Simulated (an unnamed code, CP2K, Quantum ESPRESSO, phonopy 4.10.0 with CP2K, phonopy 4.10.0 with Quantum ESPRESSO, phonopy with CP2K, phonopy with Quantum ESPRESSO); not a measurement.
# BP (P6_3mc): what a setting does to phonons from forces

Wanted: convergence of finite-displacement phonons of BP (P6_3mc).

Program: Quantum ESPRESSO 7.5. Level of theory: DFT LDA, scalar-relativistic, plane waves, JTH PAW pseudopotentials (first level). Results are calculated unless marked as measured.

## Step 1: The structure

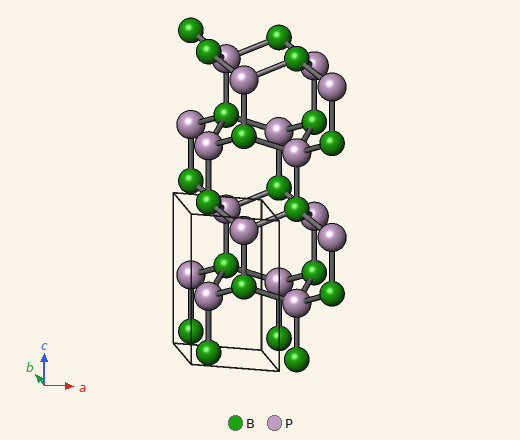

The starting structure, seen slightly off an axis (boron green, phosphorus pink). 2×2×2 cells are drawn. Some periodic images of atoms are drawn too.

Coordinates:

```cif
data_structure
_symmetry_space_group_name_H-M 'P6_3mc'
_symmetry_Int_Tables_number 186
_cell_length_a 3.1883
_cell_length_b 3.1883
_cell_length_c 5.2901
_cell_angle_alpha 90.000
_cell_angle_beta 90.000
_cell_angle_gamma 120.000
_cell_volume 46.57
loop_
_atom_site_label
_atom_site_type_symbol
_atom_site_symmetry_multiplicity
_atom_site_Wyckoff_symbol
_atom_site_fract_x
_atom_site_fract_y
_atom_site_fract_z
_atom_site_occupancy
B1 B 2 b 0.66667 0.33333 0.50041 1
P1 P 2 b 0.66667 0.33333 0.87459 1
```

## Step 2: A probe with smearing

A cheap run with smearing and empty bands tells whether the crystal has a gap, which sets the smearing width and the k meshes later on.

This step: DFT LDA, scalar-relativistic, plane waves, PAW; PAW set soft_1 (unnamed code).

Input file input.yaml:

```yaml
crystal:
  lattice:
    - [3.18831564, 0.0, 0.0]
    - [-1.59415782, 2.76116234, 0.0]
    - [0.0, 0.0, 5.29007353]
  atoms:
    - { symbol: B, position: [0.66666667, 0.33333333, 0.50040734] }
    - { symbol: B, position: [0.33333333, 0.66666667, 0.00040734] }
    - { symbol: P, position: [0.66666667, 0.33333333, 0.87459266] }
    - { symbol: P, position: [0.33333333, 0.66666667, 0.37459266] }
kpoints:
  mp_grid: { grid: [6, 6, 4] }
hamiltonian:
  xc: lda
  pseudopotentials: { kind: paw, paw: { folder: soft_1 }, xc_functional: pbe }
scf:
  occupations: { method: gaussian, width: 0.1 }
output:
  forces: true
  stress: true
  eigenvalues: true
```

On the command line:

```console
> dft run input.yaml --threads 2 --pin off --max-ram 5120MiB --backend cpu --events-out ev --progress --plain --runs-dir out
```

Numbers of over 12 decimals in the logs are rounded to 6 here.

Log:

```text
Engine: dft, aarch64-unknown-linux-gnu
Pseudopotentials: kind: paw
Pseudopotential: B, paw, valence charge 3, recommended cutoff 420 eV (normal), soft_1/B.paw
Pseudopotential: P, paw, valence charge 5, recommended cutoff 420 eV (normal), soft_1/P.paw
Functional definition: SPW92
  exchange = slater_x
  correlation = pw_c
Crystal: 4 atoms, lattice volume = 46.571 Å³
Basis set: ecut = 420 eV, 917 PW (Γ)
Bands: 12, of which v1, the nominal top of the filled ones, is band 8 counted from 1 (7 counted from 0)
Symmetry: 12 space group operations
Space group: P63mc (ITA 186), of the structure as read, at distance tolerance 3.6e-5 Å
k-points: 21 of 144 (time reversal used)
Non-local potential: B, projectors of the file, l = 0: 2, l = 1: 2, l = 2: 1
Non-local potential: P, projectors of the file, l = 0: 2, l = 1: 2, l = 2: 1
PAW form: soft (Blöchl's): semilocal exchange-correlation on the pseudo side does not see the compensation charge
[...]
E_smearing   = -0.000000  (= −TS)
  E_closure    = -0.000000  (closes the sum)
  Σ components = -1753.195694   (vs F -1753.195694, Δ=0.00e0)
--- Forces (eV/Å), atoms counted from 1 ---
  atom   1  B      0.00000000    -0.00000000    -0.01909138
  atom   2  B      0.00000000     0.00000000    -0.01909138
  atom   3  P     -0.00000000    -0.00000000     0.01907394
  atom   4  P     -0.00000000     0.00000000     0.01907394
  max |Σ_I F_I| component: 3.49e-5 eV/Å
--- Stress (GPa, compression-positive) ---
       -4.494654       0.000000      -0.000000
        0.000000      -4.494654      -0.000000
       -0.000000      -0.000000      -4.873919
  P = ⅓ Tr σ = -4.6211 GPa (-46.211 kbar)
--- Band table (eV; the first three rows and the last of 21) ---
  k-point 0: bands = [... 4 lower, 7.2778, 8.9487, 9.3858, 9.3858, 12.1029, 12.1029, 12.5482, 12.5848]
  k-point 1: bands = [... 4 lower, 7.4952, 7.4952, 8.9160, 8.9160, 12.5561, 12.5561, 12.7206, 13.1048]
  k-point 2: bands = [... 4 lower, 8.1030, 8.1030, 8.1030, 8.1030, 13.0421, 13.0421, 13.5041, 13.5041]
  k-point 20: bands = [... 4 lower, 2.8774, 2.8774, 6.5396, 6.5396, 12.5034, 12.5034, 14.1461, 14.1461]
[key lines of the parts left out:]
SCF converged after 7 iterations
Free energy (F): -1753.195694 eV
Fermi energy:    9.839716 eV
```

The job ended after 1 s (2 threads of Arm Neoverse V1, shared host; peak memory 0.26 GiB; 1.9 s of CPU time).

Worked out from the results:

* pressure: -4.621 GPa
* gap on the k-mesh: 0.9078 eV
* volume per atom: 11.64 Å³

A gap of 0.91 eV opens on this mesh, so the crystal is taken as an insulator; the start stands at -4.6 GPa.

## Step 3: Relaxing the cell, Quantum ESPRESSO LDA

A level has its own equilibrium cell, which is sought here; levels that aren't relaxed below take the first one's cell. Plane waves with JTH PAW potentials: the basis doesn't move with the atoms and converges with the cutoff.

This step: DFT LDA, scalar-relativistic, plane waves, JTH PAW pseudopotentials (Quantum ESPRESSO 7.5).

Input file relax.py:

```python
import os
import numpy as np
from ase.io import read, write
from ase.calculators.espresso import Espresso, EspressoProfile
from ase.constraints import FixSymmetry
from ase.optimize import BFGS
from ase.filters import FrechetCellFilter

def calculator(label):
    return Espresso(profile=EspressoProfile(command='mpirun -n 2 pw.x -nk 2', pseudo_dir=os.path.abspath('pseudo')), directory=label,
                    pseudopotentials={'B': 'B.upf', 'P': 'P.upf'}, kpts=(9, 9, 4),
                    input_data=dict(ecutwfc=54.0, ecutrho=270.0, occupations='smearing', smearing='gaussian', degauss=0.002, conv_thr=1e-10,
                                    mixing_beta=0.7, electron_maxstep=200, tprnfor=True, tstress=True))

atoms = read('POSCAR')
atoms.set_constraint(FixSymmetry(atoms, symprec=1e-3))
atoms.calc = calculator('relax')
opt = BFGS(FrechetCellFilter(atoms), trajectory='relax.traj')
if not opt.run(fmax=0.002, steps=80):
    raise RuntimeError('relaxation not converged')
print('cell', atoms.cell.cellpar().round(4), 'volume per atom', round(atoms.get_volume() / len(atoms), 4))
```

Input file POSCAR:

```
B  P 
 1.0000000000000000
     3.1883156399999999    0.0000000000000000    0.0000000000000000
    -1.5941578199999999    2.7611623399999998    0.0000000000000000
     0.0000000000000000    0.0000000000000000    5.2900735299999999
 B   P  
   2   2
Direct
  0.6666666700000000  0.3333333300000000  0.5004073400000000
  0.3333333300000000  0.6666666700000000  0.0004073400000000
  0.6666666700000000  0.3333333300000000  0.8745926600000000
  0.3333333300000000  0.6666666700000000  0.3745926600000000
```

On the command line:

```console
> python relax.py
```

Log:

```text
[clock times left out]
Step          Energy          fmax
BFGS:    0    -1749.731670        0.355994
BFGS:    1    -1749.736570        0.310984
BFGS:    2    -1749.751733        0.018654
BFGS:    3    -1749.751766        0.008459
BFGS:    4    -1749.751770        0.003313
BFGS:    5    -1749.751770        0.003749
BFGS:    6    -1749.751769        0.003375
BFGS:    7    -1749.751770        0.001817
cell [  3.1578   3.1578   5.2393  90.      90.     120.    ] volume per atom 11.3113
```

Step by step:

```csv
step,energy less that of the first step (eV),largest force (eV/Å),volume (Å³)
1,0.0000,0.0075,46.57
2,-0.0049,0.0017,46.40
3,-0.0201,0.0188,45.22
4,-0.0201,0.0085,45.25
5,-0.0201,0.0018,45.25
6,-0.0201,0.0004,45.25
7,-0.0201,0.0014,45.25
8,-0.0201,0.0014,45.25
```

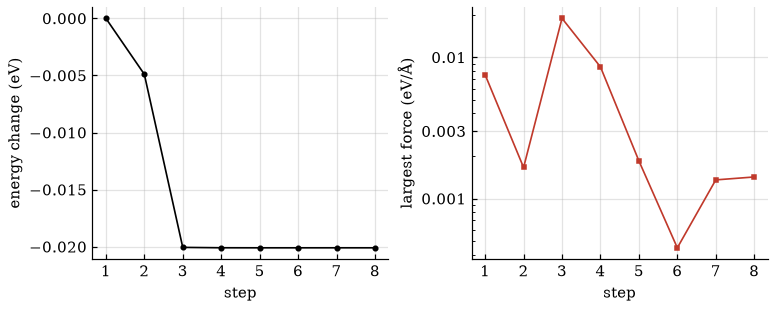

Energy and largest force along the relaxation.

```csv
"conventional cell, symmetrised",before,after,change
a (Å),3.188,3.158,-1.0 %
b (Å),3.188,3.158,-1.0 %
c (Å),5.290,5.239,-1.0 %
volume (Å³/atom),11.64,11.31,-2.8 %
```

The relaxed structure:

```cif
data_structure
_symmetry_space_group_name_H-M 'P 1'
_symmetry_Int_Tables_number 1
_cell_length_a 3.1578
_cell_length_b 3.1578
_cell_length_c 5.2393
_cell_angle_alpha 90.000
_cell_angle_beta 90.000
_cell_angle_gamma 120.000
_cell_volume 45.25
loop_
_atom_site_label
_atom_site_type_symbol
_atom_site_fract_x
_atom_site_fract_y
_atom_site_fract_z
_atom_site_occupancy
B1 B 0.66667 0.33333 0.50046 1
B2 B 0.33333 0.66667 0.00046 1
P3 P 0.66667 0.33333 0.87454 1
P4 P 0.33333 0.66667 0.37454 1
```

Numbers from this step:

```
volume per atom : 11.31 Å³
```

The cutoff is raised for this step, since the stress converges more slowly than the forces and a low one would shrink the cell.

## Step 4: Forces on displaced atoms, Quantum ESPRESSO LDA (own cell)

At the zone centre all cells move alike, so single atoms of the unit cell are moved, by 0.02 Å along the few directions that symmetry leaves unlike. A plane-wave run of another program serves as the yardstick of the series.

Input file forces.py:

```python
import os
import numpy as np
from ase.io import read, write
from ase.calculators.espresso import Espresso, EspressoProfile
from glob import glob

def calculator(label):
    return Espresso(profile=EspressoProfile(command='mpirun -n 2 pw.x -nk 2', pseudo_dir=os.path.abspath('pseudo')), directory=label,
                    pseudopotentials={'B': 'B.upf', 'P': 'P.upf'}, kpts=(9, 9, 4),
                    input_data=dict(ecutwfc=40.0, ecutrho=200.0, occupations='smearing', smearing='gaussian', degauss=0.002, conv_thr=1e-10,
                                    mixing_beta=0.7, electron_maxstep=200, tprnfor=True, tstress=False))

forces = []
for name in sorted(glob('POSCAR-*')):
    atoms = read(name, format='vasp')
    atoms.calc = calculator(name.replace('POSCAR', 'disp'))
    forces.append(atoms.get_forces())
    print(name, 'energy', round(atoms.get_potential_energy(), 6), 'eV  largest force', round(float(abs(forces[-1]).max()), 5), 'eV/A', flush=True)
np.save('forces.npy', np.array(forces))
```

Input file POSCAR:

```
B  P 
 1.0000000000000000
     3.1578101190946608    0.0000000000000000    0.0000000000000000
    -1.5789050845473305    2.7347437690297829    0.0000000000000000
     0.0000000000000000    0.0000000000000000    5.2392564999999998
 B   P  
   2   2
Direct
  0.6666666666666667  0.3333333333333334  0.5004592000000000
  0.3333333333333334  0.6666666666666667  0.0004591999999999
  0.6666666666666667  0.3333333333333334  0.8745407999999999
  0.3333333333333334  0.6666666666666667  0.3745408000000000
```

Input file displace.py:

```python
import phonopy
from phonopy.interface.calculator import read_crystal_structure, write_supercells_with_displacements

cell, info = read_crystal_structure('POSCAR', interface_mode='vasp')
ph = phonopy.Phonopy(cell, supercell_matrix=[1, 1, 1], primitive_matrix='P')
ph.generate_displacements(distance=0.02)
write_supercells_with_displacements('vasp', ph.supercell, ph.supercells_with_displacements)
ph.save('phonopy_disp.yaml')
print(len(ph.supercells_with_displacements), 'displaced supercells of', len(ph.supercell), 'atoms')
```

On the command line:

```console
> python displace.py
> python forces.py
```

Log:

```text
POSCAR-001 energy -1749.732945 eV  largest force 0.37829 eV/A
POSCAR-002 energy -1749.733002 eV  largest force 0.36261 eV/A
POSCAR-003 energy -1749.732455 eV  largest force 0.42192 eV/A
POSCAR-004 energy -1749.732399 eV  largest force 0.43687 eV/A
```

The largest force components lie between 0.36 and 0.44 eV/Å. The forces are taken at 40 Ry, well under the cutoff of the relaxation, so they carry a larger basis error.

## Step 5: Force constants by phonopy, Quantum ESPRESSO LDA (own cell)

Forces over shifts give the constants, symmetry fills in the rest, and the drift of the forces is removed so that the acoustic modes vanish at Γ.

Input file phonons.py:

```python
import numpy as np
import phonopy

ph = phonopy.load('phonopy_disp.yaml', produce_fc=False, is_nac=False)
f = np.load('forces.npy')
ph.forces = f - f.mean(axis=1, keepdims=True)
ph.produce_force_constants()
ph.symmetrize_force_constants()
ph.run_qpoints([[0, 0, 0]])
print('THz', np.round(ph.qpoints.frequencies[0], 3))
ph.set_irreps([0, 0, 0], degeneracy_tolerance=0.05)
ph.show_irreps()
```

On the command line:

```console
> python phonons.py
```

Log:

```text
THz [ 0.     0.     0.     6.376  6.376 15.596 23.278 23.429 23.429 24.254
 24.553 24.553]

-------------------------------
  Irreducible representations
-------------------------------
q-point: [0. 0. 0.]
Point group: 6mm
Point group at q-point: 6mm

Original rotation matrices:

     1         2         3         4         5         6
 --------  --------  --------  --------  --------  --------
  1  0  0   1 -1  0   0 -1  0  -1  0  0  -1  1  0   0  1  0
  0  1  0   1  0  0   1 -1  0   0 -1  0  -1  0  0  -1  1  0
  0  0  1   0  0  1   0  0  1   0  0  1   0  0  1   0  0  1

     7         8         9        10        11        12
 --------  --------  --------  --------  --------  --------
  0  1  0   1  0  0   1 -1  0   0 -1  0  -1  0  0  -1  1  0
  1  0  0   1 -1  0   0 -1  0  -1  0  0  -1  1  0   0  1  0
  0  0  1   0  0  1   0  0  1   0  0  1   0  0  1   0  0  1

Transformation matrix:

 1.000  0.000  0.000
 0.000  1.000  0.000
 0.000  0.000  1.000

Rotation matrices after transformation matrix:

     E        C6        C3        C2        C3        C6
 --------  --------  --------  --------  --------  --------
  1  0  0   1 -1  0   0 -1  0  -1  0  0  -1  1  0   0  1  0
  0  1  0   1  0  0   1 -1  0   0 -1  0  -1  0  0  -1  1  0
  0  0  1   0  0  1   0  0  1   0  0  1   0  0  1   0  0  1

    sgd       sgv       sgd       sgv       sgd       sgv
 --------  --------  --------  --------  --------  --------
  0  1  0   1  0  0   1 -1  0   0 -1  0  -1  0  0  -1  1  0
  1  0  0   1 -1  0   0 -1  0  -1  0  0  -1  1  0   0  1  0
  0  0  1   0  0  1   0  0  1   0  0  1   0  0  1   0  0  1

Character table:

  1 (  -0.000): Not found. Try adjusting tolerance value in IRREPS.
    ( 3,   0.0) ( 2,   0.0) ( 0,   0.0) ( 1, 180.0) ( 0,   0.0) ( 2,   0.0)
    ( 1,   0.0) ( 1,   0.0) ( 1,   0.0) ( 1,   0.0) ( 1,   0.0) ( 1,   0.0)

  4 (   6.376): E2
    ( 2,   0.0) ( 1, 180.0) ( 1, 180.0) ( 2,   0.0) ( 1, 180.0) ( 1, 180.0)
    ( 0,   0.0) ( 0,   0.0) ( 0,   0.0) ( 0,   0.0) ( 0,   0.0) ( 0,   0.0)

  6 (  15.596): B1
    ( 1,   0.0) ( 1, 180.0) ( 1,   0.0) ( 1, 180.0) ( 1,   0.0) ( 1, 180.0)
    ( 1, 180.0) ( 1,   0.0) ( 1, 180.0) ( 1,   0.0) ( 1, 180.0) ( 1,   0.0)

  7 (  23.278): B1
    ( 1,   0.0) ( 1, 180.0) ( 1,   0.0) ( 1, 180.0) ( 1,   0.0) ( 1, 180.0)
    ( 1, 180.0) ( 1,   0.0) ( 1, 180.0) ( 1,   0.0) ( 1, 180.0) ( 1,   0.0)

  8 (  23.429): E2
    ( 2,   0.0) ( 1, 180.0) ( 1, 180.0) ( 2,   0.0) ( 1, 180.0) ( 1, 180.0)
    ( 0,   0.0) ( 0,   0.0) ( 0,   0.0) ( 0,   0.0) ( 0,   0.0) ( 0,   0.0)

 10 (  24.254): A1
    ( 1,   0.0) ( 1,   0.0) ( 1,   0.0) ( 1,   0.0) ( 1,   0.0) ( 1,   0.0)
    ( 1,   0.0) ( 1,   0.0) ( 1,   0.0) ( 1,   0.0) ( 1,   0.0) ( 1,   0.0)

 11 (  24.553): E1
    ( 2,   0.0) ( 1,   0.0) ( 1, 180.0) ( 2, 180.0) ( 1, 180.0) ( 1,   0.0)
    ( 0,   0.0) ( 0,   0.0) ( 0,   0.0) ( 0,   0.0) ( 0,   0.0) ( 0,   0.0)
```

Numbers from this step:

- highest optical zone-centre mode (no LO-TO term): 819.0 cm⁻¹
- lowest optical zone-centre mode: 212.7 cm⁻¹

No LO-TO term; unit eigenvectors of the mass-weighted matrix. The modes at Γ (shares of kinetic energy by element, %):

```csv
mode,frequency (cm⁻¹),B %,P %
1,0.0,26,74
2,0.0,26,74
3,0.0,26,74
4,212.7,24,76
5,212.7,24,76
6,520.2,0,100
7,776.5,100,0
8,781.5,76,24
9,781.5,76,24
10,809.0,74,26
11,819.0,74,26
12,819.0,74,26
```

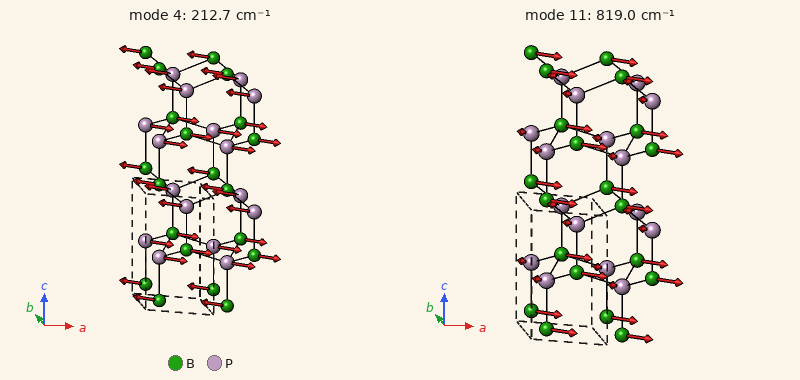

Displacement patterns of modes 4 and 11 at Γ; arrows are exaggerated. 2×2×2 cells are drawn. Some periodic images of atoms are drawn too.

The lowest optical mode at Γ lies at 213 cm⁻¹.

## Step 6: Displaced cells, k mesh 12×12×5

Forces are sums over the zone, so the k mesh is scanned at a fixed cell. Gaussian orbitals (SZV-MOLOPT-SR-GTH) carry the states and a plane-wave grid the density; both limit the forces.

This step: DFT LDA, Gaussian and plane waves, SZV-MOLOPT-SR-GTH basis, GTH pseudopotentials (CP2K 2026.2).

Input file forces.py:

```python
import os
import numpy as np
from ase.io import read, write
from ase.units import Rydberg
from ase.calculators.cp2k import CP2K
from glob import glob

INP = '''&FORCE_EVAL
 &DFT
  &XC
   &XC_FUNCTIONAL PADE
   &END
  &END
  &MGRID
   REL_CUTOFF 60
  &END
  &QS
   EPS_DEFAULT 1E-12
  &END
  &KPOINTS
   SCHEME MONKHORST-PACK 12 12 5
   GAMMA_CENTERED T
  &END
  &SCF
   EPS_SCF 2E-8
   SCF_GUESS ATOMIC
   ADDED_MOS 8
   &DIAGONALIZATION
   &END
   &MIXING
    METHOD BROYDEN_MIXING
    ALPHA 0.2
    NBUFFER 10
   &END
   &SMEAR
    METHOD FERMI_DIRAC
    ELECTRONIC_TEMPERATURE 300
   &END
  &END
 &END
&END'''

def calculator(label):
    return CP2K(command='mpirun -n 2 cp2k.psmp -s', label=label, xc=None, basis_set='SZV-MOLOPT-SR-GTH', basis_set_file='BASIS_MOLOPT',
                potential_file='GTH_POTENTIALS', pseudo_potential='GTH-PADE', cutoff=800 * Rydberg, max_scf=200,
                stress_tensor=False, print_level='MEDIUM', inp=INP)

forces = []
for name in sorted(glob('POSCAR-*')):
    atoms = read(name, format='vasp')
    atoms.calc = calculator(name.replace('POSCAR', 'disp'))
    forces.append(atoms.get_forces())
    print(name, 'energy', round(atoms.get_potential_energy(), 6), 'eV  largest force', round(float(abs(forces[-1]).max()), 5), 'eV/A', flush=True)
    atoms.calc.close()
np.save('forces.npy', np.array(forces))
```

POSCAR is that of step 4.

displace.py is that of step 4.

On the command line:

```console
> python displace.py
> python forces.py
```

Log:

```text
POSCAR-001 energy -513.895354 eV  largest force 0.32791 eV/A
POSCAR-002 energy -513.889339 eV  largest force 0.66448 eV/A
POSCAR-003 energy -513.888759 eV  largest force 0.72884 eV/A
POSCAR-004 energy -513.894791 eV  largest force 0.38919 eV/A
```

The largest force components lie between 0.33 and 0.73 eV/Å.

## Step 7: From forces to phonons, k mesh 12×12×5

phonons.py is that of step 5.

On the command line:

```console
> python phonons.py
```

Log:

```text
THz [-0.     0.     0.     7.607  7.607 17.776 26.823 26.823 27.195 27.734
 28.181 28.181]

-------------------------------
  Irreducible representations
-------------------------------
q-point: [0. 0. 0.]
Point group: 6mm
Point group at q-point: 6mm

Original rotation matrices:

     1         2         3         4         5         6
 --------  --------  --------  --------  --------  --------
  1  0  0   1 -1  0   0 -1  0  -1  0  0  -1  1  0   0  1  0
  0  1  0   1  0  0   1 -1  0   0 -1  0  -1  0  0  -1  1  0
  0  0  1   0  0  1   0  0  1   0  0  1   0  0  1   0  0  1

     7         8         9        10        11        12
 --------  --------  --------  --------  --------  --------
[...]
Transformation matrix:

 1.000  0.000  0.000
 0.000  1.000  0.000
 0.000  0.000  1.000

Rotation matrices after transformation matrix:

     E        C6        C3        C2        C3        C6
 --------  --------  --------  --------  --------  --------
[...]
sgd       sgv       sgd       sgv       sgd       sgv
 --------  --------  --------  --------  --------  --------
[...]
1  0  0   1 -1  0   0 -1  0  -1  0  0  -1  1  0   0  1  0
  0  0  1   0  0  1   0  0  1   0  0  1   0  0  1   0  0  1

Character table:

  1 (  -0.000): Not found. Try adjusting tolerance value in IRREPS.
    ( 3,   0.0) ( 2,   0.0) ( 0,   0.0) ( 1, 180.0) ( 0,   0.0) ( 2,   0.0)
    ( 1,   0.0) ( 1,   0.0) ( 1,   0.0) ( 1,   0.0) ( 1,   0.0) ( 1,   0.0)

  4 (   7.607): E2
    ( 2,   0.0) ( 1, 180.0) ( 1, 180.0) ( 2,   0.0) ( 1, 180.0) ( 1, 180.0)
[...]
6 (  17.776): B1
[...]
7 (  26.823): E2
[...]
9 (  27.195): B1
[...]
10 (  27.734): A1
[...]
11 (  28.181): E1
    ( 2,   0.0) ( 1,   0.0) ( 1, 180.0) ( 2, 180.0) ( 1, 180.0) ( 1,   0.0)
    ( 0,   0.0) ( 0,   0.0) ( 0,   0.0) ( 0,   0.0) ( 0,   0.0) ( 0,   0.0)
```

The highest optical mode goes from 819 cm⁻¹ in the first run to 940 cm⁻¹ in the same cell.

## Step 8: Side by side: Quantum ESPRESSO LDA JTH PAW 40 (own cell) and CP2K LDA SZV-MOLOPT-SR-GTH 800, k 12x12x5

Modes are matched by rank at each shared wavevector, so modes of unlike symmetry can be paired where their order differs.

Worked out from the results:

```yaml
root_mean_square_difference: 102.2 cm⁻¹
largest_difference: 125.6 cm⁻¹
```

Mode numbers are those of the first run; the acoustic modes at Γ are left out. Frequencies side by side, by row:

```csv
q (reciprocal lattice),mode,Quantum ESPRESSO LDA JTH PAW 40 (own cell) (cm⁻¹),"CP2K LDA SZV-MOLOPT-SR-GTH 800, k 12x12x5 (cm⁻¹)"
0 0 0,4,212.7,253.7
0 0 0,5,212.7,253.7
0 0 0,6,520.2,593
0 0 0,7,776.5,894.7
0 0 0,8,781.5,894.7
0 0 0,9,781.5,907.1
0 0 0,10,809,925.1
0 0 0,11,819,940
0 0 0,12,819,940
```

The largest difference on the solved modes is 125.6 cm⁻¹, 15 % of the first level's highest frequency, between 782 and 907 cm⁻¹ as paired by rank.

## Step 9: Forces on displaced atoms, k mesh 3×3×1

Edit forces.py of step 6 so:

```diff
@@ -20,3 +20,3 @@
   &KPOINTS
-   SCHEME MONKHORST-PACK 12 12 5
+   SCHEME MONKHORST-PACK 3 3 1
    GAMMA_CENTERED T
```

POSCAR is that of step 6.

displace.py is that of step 6.

On the command line:

```console
> python displace.py
> python forces.py
```

Log:

```text
POSCAR-001 energy -513.355489 eV  largest force 1.24811 eV/A
POSCAR-002 energy -513.380733 eV  largest force 0.72345 eV/A
POSCAR-003 energy -513.380203 eV  largest force 0.78111 eV/A
POSCAR-004 energy -513.35498 eV  largest force 1.30364 eV/A
```

The largest force components lie between 0.72 and 1.3 eV/Å.

(Part 1 of 2 ends here.)

[Host names and launcher messages were left out of these logs when they were recorded.]

[Logs are printed without paths, hosts, clocks, repeated set-up lines and the standing remarks that a program may print on its own settings, such as how far it seeks lower states.]

[Hosts, paths, dates, database ids (printed as entryN), source tags and the programs' standing remarks are cut or masked in the printed files.]
